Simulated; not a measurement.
## As (R-3m, 2 atoms in the cell): optical mode 1 Eg against strain, fitted and tested on a withheld row

The database entry behind the starting cell differs from later determinations by our own check (old inner coordinate), so it need not match the best structure at ambient conditions.

System: As (R-3m, 2 atoms in the cell), 2 As in the cell. From the study “As (R-3m, 2 atoms in the cell): modes against uniaxial strain along c”.

Method: DFT LDA, scalar-relativistic, plane waves, PAW; PAW set soft_1. Settings shared by all rows: cutoff 420 eV, 15×15×15 k-mesh. These are harmonic frequencies at zero temperature: anharmonic shifts, linewidths and thermal expansion are left out. The PAW files were made for PBE; the program adapts parts of them to the functional of the run, but their partial waves stay those of PBE, an approximation that was not tested in this session. Only the zone centre was solved, so an instability at another wavevector cannot show here.

Optical modes are counted from below at rest and tracked from member to member by their patterns, and modes that stay within 0.3 cm⁻¹ of each other stand once; labels, where given, are those at rest; the edges not held and the atoms are relaxed in each cell; all runs use 15×15×15 k points and Methfessel-Paxton smearing of 0.2 eV.

Results; the value marked ? is withheld:

```tsv
strain (%)	optical mode 1 Eg (cm⁻¹)
-4	135.11
-3	?
-2	151.91
-1	157.91
0	163.01
1	167.52
2	171.39
3	174.69
4	177.66
```

Q: What optical mode 1 Eg should the row at strain = -3 % hold? Fit a suitable law to the other rows.

**Law.** A mode that keeps its pattern shifts smoothly with strain, linearly at first; a cubic holds the slope and its change. In symbols, ω = c0 + c1 x + c2 x² + c3 x³, x in %, with optical mode 1 Eg in cm⁻¹.

**Fit.** Least squares on 8 rows gives c0 = 163.184, c1 = 4.751, c2 = -0.42131 and c3 = 0.035667.

```tsv
strain (%)	computed	fit	computed − fit
-4	135.11	135.156	-0.046
-2	151.91	151.711	0.199
-1	157.91	157.976	-0.066
0	163.01	163.184	-0.174
1	167.52	167.549	-0.029
2	171.39	171.286	0.104
3	174.69	174.608	0.082
4	177.66	177.730	-0.070
```

At zero strain the mode shifts by 4.75 cm⁻¹, or 2.91 %, for each percent of strain.

**Prediction.** At strain = -3 % the law predicts 144.176 cm⁻¹. The computed value is 144.41 cm⁻¹, 0.234 above the prediction (0.2 % of it). The row lies between fitted rows, so this is an interpolation. The miss is 2.1 times the rms residual of the fit, 0.111.

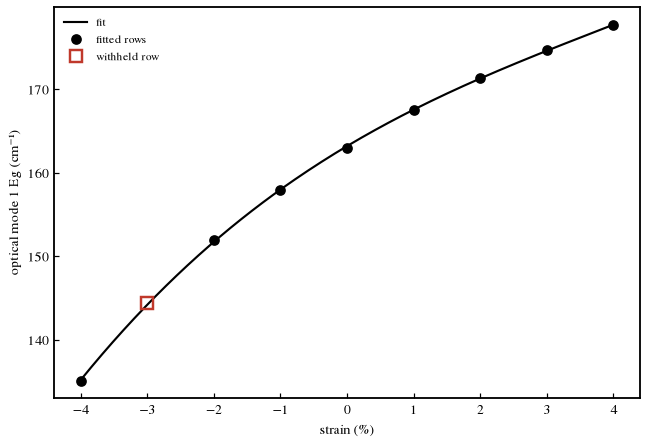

The rows, the fitted law and the withheld row.

Wall times in the study that this comes from, which may hold more runs than are used here (LDA, As, 2 atoms, k-mesh 15×15×15, cutoff 420 eV), all on 4 threads of Arm Neoverse V1, shared host:

| run | runs | wall time |
| --- | --- | --- |
| cell relaxation | 10 | 16 to 60 s each |
| DFPT phonons | 9 | 55 to 62 s each |

[Logs are printed without paths, hosts, clocks, repeated set-up lines and the standing remarks that a program may print on its own settings, such as how far it seeks lower states.]

[Hosts, paths, dates, database ids (printed as entryN), source tags and the programs' standing remarks are cut or masked in the printed files.]
